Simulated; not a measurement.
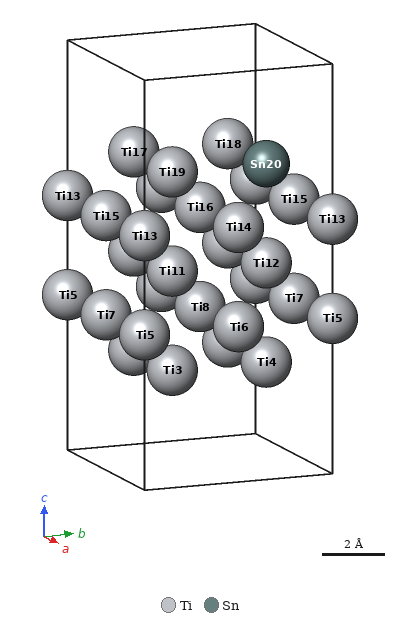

The structure as given in the input (spheres-only view of the cell of the calculation, with the vacuum cut short, seen slightly off an axis; atoms are numbered from 1 in the order of the input). An atom can appear more than once, as a periodic image.

## Run report: Ti19Sn, geometry relaxation (part 1 of 3)

- system: Ti19Sn (slab, 20 atoms in the cell)
- method: DFT PBEsol, scalar-relativistic, plane waves, PAW, no spin polarisation

The structure derives from an entry of the Crystallography Open Database. The input holds or restrains some coordinates. Forces given for the steps count only the free coordinates. It belongs to a series of runs on one base structure; here: Sn in place of Ti, atoms relaxed. Figures and captions count atoms from 1; the log counts them from 0 in places.

Input file:
```yaml
crystal:
  lattice:
    - [6.564, 0.0, 0.0]
    - [0.0, 6.564, 0.0]
    - [0.0, 0.0, 24.5639999405]
  atoms:
    - { symbol: Ti, position: [0.25, 0.25, 0.3663898397] }
    - { symbol: Ti, position: [0.25, 0.75, 0.3663898397] }
    - { symbol: Ti, position: [0.75, 0.25, 0.3663898397] }
    - { symbol: Ti, position: [0.75, 0.75, 0.3663898397] }
    - { symbol: Ti, position: [0.0, 0.0, 0.4331949198] }
    - { symbol: Ti, position: [0.0, 0.5, 0.4331949198] }
    - { symbol: Ti, position: [0.5, 0.0, 0.4331949198] }
    - { symbol: Ti, position: [0.5, 0.5, 0.4331949198] }
    - { symbol: Ti, position: [0.25, 0.25, 0.5] }
    - { symbol: Ti, position: [0.25, 0.75, 0.5] }
    - { symbol: Ti, position: [0.75, 0.25, 0.5] }
    - { symbol: Ti, position: [0.75, 0.75, 0.5] }
    - { symbol: Ti, position: [0.0, 0.0, 0.5668050802] }
    - { symbol: Ti, position: [0.0, 0.5, 0.5668050802] }
    - { symbol: Ti, position: [0.5, 0.0, 0.5668050802] }
    - { symbol: Ti, position: [0.5, 0.5, 0.5668050802] }
    - { symbol: Ti, position: [0.25, 0.25, 0.6336101603] }
    - { symbol: Ti, position: [0.25, 0.75, 0.6336101603] }
    - { symbol: Ti, position: [0.75, 0.25, 0.6336101603] }
    - { symbol: Sn, position: [0.75, 0.75, 0.6336101603] }
basis:
  ecutwfc: 420.0
  fft_grid_basis: typed
kpoints:
  mp_grid: { grid: [4, 4, 1] }
hamiltonian:
  xc: pbesol
  pseudopotentials: { kind: paw }
scf:
  occupations: { method: gaussian, width: 0.1 }
output:
  forces: true
  eigenvalues: true
efield:
  axis: 3
  dipole_correction: true
  ramp_width: 0.04
relax:
  adjacent_minimum: "off"
  f_tol: 0.04
  max_steps: 40
  constraints: [{ sites: [0, 1, 2, 3, 4, 5, 6, 7] }]
```

Command:
```bash
dft run input.yaml --threads 4 --pin off --max-ram 8847MiB --backend cpu --events-out ev --progress --plain --runs-dir out
```

Log:
```
Engine: dft, aarch64-unknown-linux-gnu
Pseudopotentials: kind: paw
Pseudopotential: Ti, paw, valence charge 12, recommended cutoff 420 eV (normal), Ti.paw
Pseudopotential: Sn, paw, valence charge 14, recommended cutoff 420 eV (normal), Sn.paw
Functional definition: PBEsol
  exchange = pbesol_x
  correlation = pbesol_c
Crystal: 20 atoms, lattice volume = 1058.367 Å³
Basis set: ecut = 420 eV, 20663 PW (Γ), exchange–correlation on 90×90×360 points (8 copies of the dense FFT grid, shifted against one another)
Bands: 146, of which v1, the nominal top of the filled ones, is band 121 counted from 1 (120 counted from 0)
Symmetry: 8 space group operations
Space group: P4mm (ITA 99), of the structure as read, at distance tolerance 1.0e-4 Å
k-points: 6 of 16
Non-local potential: Ti, projectors of the file, l = 0: 3, l = 1: 2, l = 2: 3, l = 3: 1
Non-local potential: Sn, projectors of the file, l = 0: 2, l = 1: 2, l = 2: 2, l = 3: 2
PAW form: soft (Blöchl's): semilocal exchange-correlation on the pseudo side does not see the compensation charge
PAW frozen core: Ti, regenerated for the run's functional, and the local potential with it (the file was generated under x = pbe(κ = 0.804, μ = 0.2195149727645171), c = pbe(β = 0.06672455060314922))
PAW frozen core: Sn, regenerated for the run's functional, and the local potential with it (the file was generated under x = pbe(κ = 0.804, μ = 0.2195149727645171), c = pbe(β = 0.06672455060314922))
PAW one-centre angular grid: Ti, 590 points (default); XC on 64 Gauss nodes
PAW one-centre angular grid: Sn, 590 points (default); XC on 64 Gauss nodes
Initial density: superposition of atomic densities (neutral atoms: chi_scale 0, normalization atom), corrected by the library's trained network
Initial wavefunctions: pseudopotential atomic-orbital guess
Functional: x = pbesol(κ = 0.804, μ = 0.12345679012345678), c = pbesol(β = 0.046)
SCF iter   1: F=—  HF=-52943.301961 eV  |F-HF|=—  |Δ(HF+E_count)|=         —  Δρ=1.31e-2  dr2=1.43e1  ethr=1.77e-3  p=-0.017 e·Å  D=-2.89e-3 V/Å  ΔV_dip=0.07 eV  dr2_dipole=8.25e-1  V_vac-E_F(+/−)=3.61/3.54 eV  ⟨swp⟩=10.0  Hψ=4251  notcnv=0
efield: sawtooth ramp at fractional position 0.9800 (placed from the atoms, in the widest stretch of the axis that holds none; the zero of the levels goes with the place), width 0.0400; the density the first Hamiltonian is built on has a dipole p = -0.017 e·Å; the dipole correction subtracts the counter field D = -2.89e-3 V/Å, which shifts the + side's vacuum level by +0.07 eV against the − side's; the planar-averaged density in the ramp window peaks in size at 1.6e-5 e/Å³
preconditioner: auto → LDOS  [metal: Δε(μ)=0.037 eV  Ē_g=2.195 eV  σ=0.100 eV  W_gap=0.20  n_scr=156 (ndim 8)  ℏωp=10.2 eV  f_vac=0.577  D(μ)=44.26/eV (n_scr^D=356)  β→1.0]
SCF iter   2: F=—  HF=-52942.956794 eV  |F-HF|=—  |Δ(HF+E_count)|=   3.45e-1  Δρ=3.47e-3  dr2=3.21e-1  ethr=1.77e-3  p=-0.024 e·Å  D=-4.14e-3 V/Å  ΔV_dip=0.10 eV  dr2_dipole=3.51e-2  V_vac-E_F(+/−)=3.31/3.20 eV  ⟨swp⟩=3.0  Hψ=1151  notcnv=1  defer=46
SCF iter   3: F=—  HF=-52942.941722 eV  |F-HF|=—  |Δ(HF+E_count)|=   1.51e-2  Δρ=1.49e-3  dr2=1.21e-1  ethr=1.33e-4  p=-0.016 e·Å  D=-2.80e-3 V/Å  ΔV_dip=0.07 eV  dr2_dipole=5.37e-3  V_vac-E_F(+/−)=3.36/3.30 eV  ⟨swp⟩=2.0  Hψ=1171  notcnv=0  defer=46
SCF iter   4: F=—  HF=-52942.939027 eV  |F-HF|=—  |Δ(HF+E_count)|=   2.69e-3  Δρ=5.68e-4  dr2=1.44e-2  ethr=5.01e-5  p=-0.019 e·Å  D=-3.19e-3 V/Å  ΔV_dip=0.08 eV  dr2_dipole=1.53e-4  V_vac-E_F(+/−)=3.36/3.28 eV  ⟨swp⟩=1.5  Hψ=843  notcnv=0  defer=46
SCF iter   5: F=—  HF=-52942.938740 eV  |F-HF|=—  |Δ(HF+E_count)|=   2.86e-4  Δρ=2.00e-4  dr2=9.11e-4  ethr=5.95e-6  p=-0.019 e·Å  D=-3.29e-3 V/Å  ΔV_dip=0.08 eV  dr2_dipole=4.07e-5  V_vac-E_F(+/−)=3.36/3.28 eV  ⟨swp⟩=2.0  Hψ=1029  notcnv=0  defer=46
SCF iter   6: F=—  HF=-52942.938758 eV  |F-HF|=—  |Δ(HF+E_count)|=   1.78e-5  Δρ=7.99e-5  dr2=1.16e-4  ethr=3.77e-7  p=-0.018 e·Å  D=-3.14e-3 V/Å  ΔV_dip=0.08 eV  dr2_dipole=3.36e-7  V_vac-E_F(+/−)=3.36/3.28 eV  ⟨swp⟩=2.2  Hψ=1074  notcnv=0  defer=46
SCF iter   7: F=—  HF=-52942.938773 eV  |F-HF|=—  |Δ(HF+E_count)|=   1.48e-5  Δρ=2.91e-5  dr2=4.72e-5  ethr=4.78e-8  p=-0.018 e·Å  D=-3.10e-3 V/Å  ΔV_dip=0.08 eV  dr2_dipole=4.50e-6  V_vac-E_F(+/−)=3.36/3.29 eV  ⟨swp⟩=2.0  Hψ=1045  notcnv=0  defer=46
SCF iter   8: F=-52942.938774 eV  HF=-52942.938775 eV  |F-HF|=7.77e-7  |Δ(HF+E_count)|=   2.41e-6  Δρ=6.97e-6  dr2=1.40e-6  ethr=1.65e-8  p=-0.018 e·Å  D=-3.08e-3 V/Å  ΔV_dip=0.08 eV  dr2_dipole=1.68e-7  V_vac-E_F(+/−)=3.36/3.29 eV  ⟨swp⟩=16.0  Hψ=3151  notcnv=0
SCF 1 converged in 8 iterations: F = -52942.938774 eV  dr2 = 1.40e-6
  greatest PAW one-centre occupation: 0.999 electrons in one spin orbital (limit 2), on the Ti atom at site 10 (counted from 0), in its partial waves of l = 0
relax step   1: F+E_penalty+E_count = -52942.93877445 eV  Δ(F+E_penalty+E_count) = +0.000e0 eV  max|allowed force component| = 1.214e0 eV/Å  Δτ_max = 0.0000 Å  (8 SCF iters, dr2 threshold 4.00e-5 eV, accepted)
Initial density: handed on by an earlier stage of this run
Initial wavefunctions: those handed on with the density
SCF iter   1: F=—  HF=-52943.921207 eV  |F-HF|=—  |Δ(HF+E_count)|=         —  Δρ=1.39e-2  dr2=1.09e1  ethr=3.10e-3  p=-0.018 e·Å  D=-3.08e-3 V/Å  ΔV_dip=0.08 eV  dr2_dipole=8.68e-1  V_vac-E_F(+/−)=3.44/3.36 eV  ⟨swp⟩=5.0  Hψ=1899  notcnv=0  defer=1
efield: sawtooth ramp at fractional position 0.9800 (handed on by an earlier solve), width 0.0400; the density the first Hamiltonian is built on has a dipole p = -0.018 e·Å; the dipole correction subtracts the counter field D = -3.08e-3 V/Å, which shifts the + side's vacuum level by +0.08 eV against the − side's; the planar-averaged density in the ramp window peaks in size at 2.0e-6 e/Å³
preconditioner: auto → LDOS  [metal: Δε(μ)=0.005 eV  Ē_g=2.195 eV  σ=0.100 eV  W_gap=0.03  n_scr=156 (ndim 8)  ℏωp=10.2 eV  f_vac=0.583  D(μ)=44.87/eV (n_scr^D=364)  β→1.0]
SCF iter   2: F=—  HF=-52943.516924 eV  |F-HF|=—  |Δ(HF+E_count)|=   4.04e-1  Δρ=4.63e-3  dr2=6.13e-1  ethr=3.10e-3  p=-0.006 e·Å  D=-1.05e-3 V/Å  ΔV_dip=0.03 eV  dr2_dipole=8.35e-2  V_vac-E_F(+/−)=3.29/3.27 eV  ⟨swp⟩=2.0  Hψ=1307  notcnv=0  defer=45
SCF iter   3: F=—  HF=-52943.481004 eV  |F-HF|=—  |Δ(HF+E_count)|=   3.59e-2  Δρ=2.36e-3  dr2=2.76e-1  ethr=2.53e-4  p=-0.040 e·Å  D=-6.88e-3 V/Å  ΔV_dip=0.17 eV  dr2_dipole=2.56e-2  V_vac-E_F(+/−)=3.45/3.28 eV  ⟨swp⟩=2.5  Hψ=1419  notcnv=0  defer=52
SCF iter   4: F=—  HF=-52943.461720 eV  |F-HF|=—  |Δ(HF+E_count)|=   1.93e-2  Δρ=1.15e-3  dr2=5.61e-2  ethr=1.14e-4  p=-0.050 e·Å  D=-8.52e-3 V/Å  ΔV_dip=0.21 eV  dr2_dipole=5.01e-3  V_vac-E_F(+/−)=3.49/3.28 eV  ⟨swp⟩=2.0  Hψ=1031  notcnv=0  defer=52
SCF iter   5: F=—  HF=-52943.459361 eV  |F-HF|=—  |Δ(HF+E_count)|=   2.36e-3  Δρ=1.89e-4  dr2=9.41e-4  ethr=2.32e-5  p=-0.051 e·Å  D=-8.75e-3 V/Å  ΔV_dip=0.21 eV  dr2_dipole=3.80e-6  V_vac-E_F(+/−)=3.49/3.28 eV  ⟨swp⟩=1.7  Hψ=921  notcnv=0  defer=45
SCF iter   6: F=-52943.459290 eV  HF=-52943.459309 eV  |F-HF|=1.94e-5  |Δ(HF+E_count)|=   5.19e-5  Δρ=6.00e-5  dr2=8.33e-5  ethr=3.81e-8  p=-0.051 e·Å  D=-8.80e-3 V/Å  ΔV_dip=0.22 eV  dr2_dipole=6.63e-7  V_vac-E_F(+/−)=3.50/3.28 eV  ⟨swp⟩=16.3  Hψ=4753  notcnv=0
SCF 2 converged in 6 iterations: F = -52943.459290 eV  dr2 = 8.33e-5
[... from here on the iterations of each SCF are left out, up to the last one ...]
relax step   2: F+E_penalty+E_count = -52943.45929004 eV  Δ(F+E_penalty+E_count) = -5.205e-1 eV  max|allowed force component| = 4.004e-1 eV/Å  Δτ_max = 0.1947 Å  (6 SCF iters, dr2 threshold 9.21e-5 eV, accepted)
efield: sawtooth ramp at fractional position 0.9800 (handed on by an earlier solve), width 0.0400; the density the first Hamiltonian is built on has a dipole p = -0.051 e·Å; the dipole correction subtracts the counter field D = -8.80e-3 V/Å, which shifts the + side's vacuum level by +0.22 eV against the − side's; the planar-averaged density in the ramp window peaks in size at 3.6e-6 e/Å³
preconditioner: auto → LDOS  [metal: Δε(μ)=0.016 eV  Ē_g=2.286 eV  σ=0.100 eV  W_gap=0.09  n_scr=156 (ndim 8)  ℏωp=10.2 eV  f_vac=0.591  D(μ)=36.41/eV (n_scr^D=302)  β→1.0]
SCF 3 converged in 8 iterations: F = -52943.830779 eV  dr2 = 5.10e-6
relax step   3: F+E_penalty+E_count = -52943.83077937 eV  Δ(F+E_penalty+E_count) = -3.715e-1 eV  max|allowed force component| = 3.350e-1 eV/Å  Δτ_max = 0.1966 Å  (8 SCF iters, dr2 threshold 1.00e-5 eV, accepted)
efield: sawtooth ramp at fractional position 0.9800 (handed on by an earlier solve), width 0.0400; the density the first Hamiltonian is built on has a dipole p = -0.061 e·Å; the dipole correction subtracts the counter field D = -1.04e-2 V/Å, which shifts the + side's vacuum level by +0.26 eV against the − side's; the planar-averaged density in the ramp window peaks in size at 1.4e-6 e/Å³
preconditioner: auto → LDOS  [metal: Δε(μ)=0.051 eV  Ē_g=2.323 eV  σ=0.100 eV  W_gap=0.28  n_scr=156 (ndim 8)  ℏωp=10.2 eV  f_vac=0.596  D(μ)=33.98/eV (n_scr^D=262)  β→1.0]
SCF 4 converged in 8 iterations: F = -52944.071341 eV  dr2 = 1.38e-6
relax step   4: F+E_penalty+E_count = -52944.07134085 eV  Δ(F+E_penalty+E_count) = -2.406e-1 eV  max|allowed force component| = 3.158e-1 eV/Å  Δτ_max = 0.1900 Å  (8 SCF iters, dr2 threshold 1.22e-5 eV, accepted)
efield: sawtooth ramp at fractional position 0.9800 (handed on by an earlier solve), width 0.0400; the density the first Hamiltonian is built on has a dipole p = -0.061 e·Å; the dipole correction subtracts the counter field D = -1.05e-2 V/Å, which shifts the + side's vacuum level by +0.26 eV against the − side's; the planar-averaged density in the ramp window peaks in size at 1.3e-6 e/Å³
preconditioner: auto → LDOS  [metal: Δε(μ)=0.051 eV  Ē_g=2.411 eV  σ=0.100 eV  W_gap=0.28  n_scr=156 (ndim 8)  ℏωp=10.2 eV  f_vac=0.602  D(μ)=28.04/eV (n_scr^D=188)  β→1.0]
SCF 5 converged in 7 iterations: F = -52944.140003 eV  dr2 = 4.21e-5
relax step   5: F+E_penalty+E_count = -52944.14000319 eV  Δ(F+E_penalty+E_count) = -6.866e-2 eV  max|allowed force component| = 4.091e-1 eV/Å  Δτ_max = 0.1944 Å  (7 SCF iters, dr2 threshold 6.98e-5 eV, accepted)
efield: sawtooth ramp at fractional position 0.9800 (handed on by an earlier solve), width 0.0400; the density the first Hamiltonian is built on has a dipole p = -0.057 e·Å; the dipole correction subtracts the counter field D = -9.74e-3 V/Å, which shifts the + side's vacuum level by +0.24 eV against the − side's; the planar-averaged density in the ramp window peaks in size at 1.1e-6 e/Å³
preconditioner: auto → LDOS  [metal: Δε(μ)=0.030 eV  Ē_g=2.286 eV  σ=0.100 eV  W_gap=0.17  n_scr=156 (ndim 8)  ℏωp=10.2 eV  f_vac=0.598  D(μ)=34.83/eV (n_scr^D=262)  β→1.0]
SCF 6 converged in 6 iterations: F = -52944.165462 eV  dr2 = 2.03e-5
relax step   6: F+E_penalty+E_count = -52944.16546177 eV  Δ(F+E_penalty+E_count) = -2.546e-2 eV  max|allowed force component| = 6.746e-2 eV/Å  Δτ_max = 0.0773 Å  (6 SCF iters, dr2 threshold 1.00e-4 eV, accepted)
SCF iter   1: F=—  HF=-52944.168272 eV  |F-HF|=—  |Δ(HF+E_count)|=         —  Δρ=1.01e-3  dr2=3.55e-2  ethr=3.58e-4  p=-0.063 e·Å  D=-1.08e-2 V/Å  ΔV_dip=0.27 eV  dr2_dipole=1.03e-4  V_vac-E_F(+/−)=3.57/3.30 eV  ⟨swp⟩=1.8  Hψ=1095  notcnv=0  defer=25
efield: sawtooth ramp at fractional position 0.9800 (handed on by an earlier solve), width 0.0400; the density the first Hamiltonian is built on has a dipole p = -0.063 e·Å; the dipole correction subtracts the counter field D = -1.08e-2 V/Å, which shifts the + side's vacuum level by +0.27 eV against the − side's; the planar-averaged density in the ramp window peaks in size at 7.5e-7 e/Å³
preconditioner: auto → LDOS  [metal: Δε(μ)=0.009 eV  Ē_g=2.296 eV  σ=0.100 eV  W_gap=0.05  n_scr=156 (ndim 8)  ℏωp=10.2 eV  f_vac=0.599  D(μ)=34.85/eV (n_scr^D=262)  β→1.0]
SCF iter   2: F=—  HF=-52944.166576 eV  |F-HF|=—  |Δ(HF+E_count)|=   1.70e-3  Δρ=3.97e-4  dr2=3.66e-3  ethr=1.47e-5  p=-0.063 e·Å  D=-1.07e-2 V/Å  ΔV_dip=0.26 eV  dr2_dipole=3.35e-6  V_vac-E_F(+/−)=3.57/3.30 eV  ⟨swp⟩=2.0  Hψ=1190  notcnv=0  defer=23
SCF iter   3: F=—  HF=-52944.166464 eV  |F-HF|=—  |Δ(HF+E_count)|=   1.13e-4  Δρ=1.61e-4  dr2=9.41e-4  ethr=1.51e-6  p=-0.062 e·Å  D=-1.05e-2 V/Å  ΔV_dip=0.26 eV  dr2_dipole=1.58e-6  V_vac-E_F(+/−)=3.56/3.30 eV  ⟨swp⟩=2.2  Hψ=1252  notcnv=0  defer=23
SCF iter   4: F=—  HF=-52944.166394 eV  |F-HF|=—  |Δ(HF+E_count)|=   6.97e-5  Δρ=5.39e-5  dr2=6.91e-5  ethr=3.89e-7  p=-0.061 e·Å  D=-1.05e-2 V/Å  ΔV_dip=0.26 eV  dr2_dipole=2.53e-7  V_vac-E_F(+/−)=3.56/3.30 eV  ⟨swp⟩=2.3  Hψ=1139  notcnv=0  defer=23
SCF iter   5: F=—  HF=-52944.166105 eV  |F-HF|=—  |Δ(HF+E_count)|=   2.90e-4  Δρ=1.31e-5  dr2=4.82e-6  ethr=2.85e-8  p=-0.061 e·Å  D=-1.04e-2 V/Å  ΔV_dip=0.26 eV  dr2_dipole=3.04e-7  V_vac-E_F(+/−)=3.56/3.30 eV  ⟨swp⟩=2.0  Hψ=1076  notcnv=0  defer=23
SCF iter   6: F=—  HF=-52944.166106 eV  |F-HF|=—  |Δ(HF+E_count)|=   1.23e-6  Δρ=5.79e-6  dr2=1.32e-6  ethr=1.99e-9  p=-0.061 e·Å  D=-1.04e-2 V/Å  ΔV_dip=0.26 eV  dr2_dipole=2.11e-7  V_vac-E_F(+/−)=3.56/3.30 eV  ⟨swp⟩=2.7  Hψ=1131  notcnv=0  defer=23
SCF iter   7: F=-52944.166106 eV  HF=-52944.166106 eV  |F-HF|=9.88e-8  |Δ(HF+E_count)|=   2.08e-7  Δρ=1.21e-6  dr2=3.60e-8  ethr=4.13e-11  p=-0.061 e·Å  D=-1.04e-2 V/Å  ΔV_dip=0.26 eV  dr2_dipole=2.90e-9  V_vac-E_F(+/−)=3.56/3.30 eV  ⟨swp⟩=11.7  Hψ=4075  notcnv=0
SCF 7 converged in 7 iterations: F = -52944.166106 eV  dr2 = 3.60e-8
relax step   7: F+E_penalty+E_count = -52944.16610604 eV  Δ(F+E_penalty+E_count) = -6.443e-4 eV  max|allowed force component| = 3.073e-2 eV/Å  Δτ_max = 0.0109 Å  (7 SCF iters, accepted)
```

Timing: the PBEsol relaxation behind this (20 atoms in its input) took 2.8 min of wall time on 4 threads of Arm Neoverse V2, with a peak memory of 2.9 GiB. The host was shared with other jobs. The program was a development build.
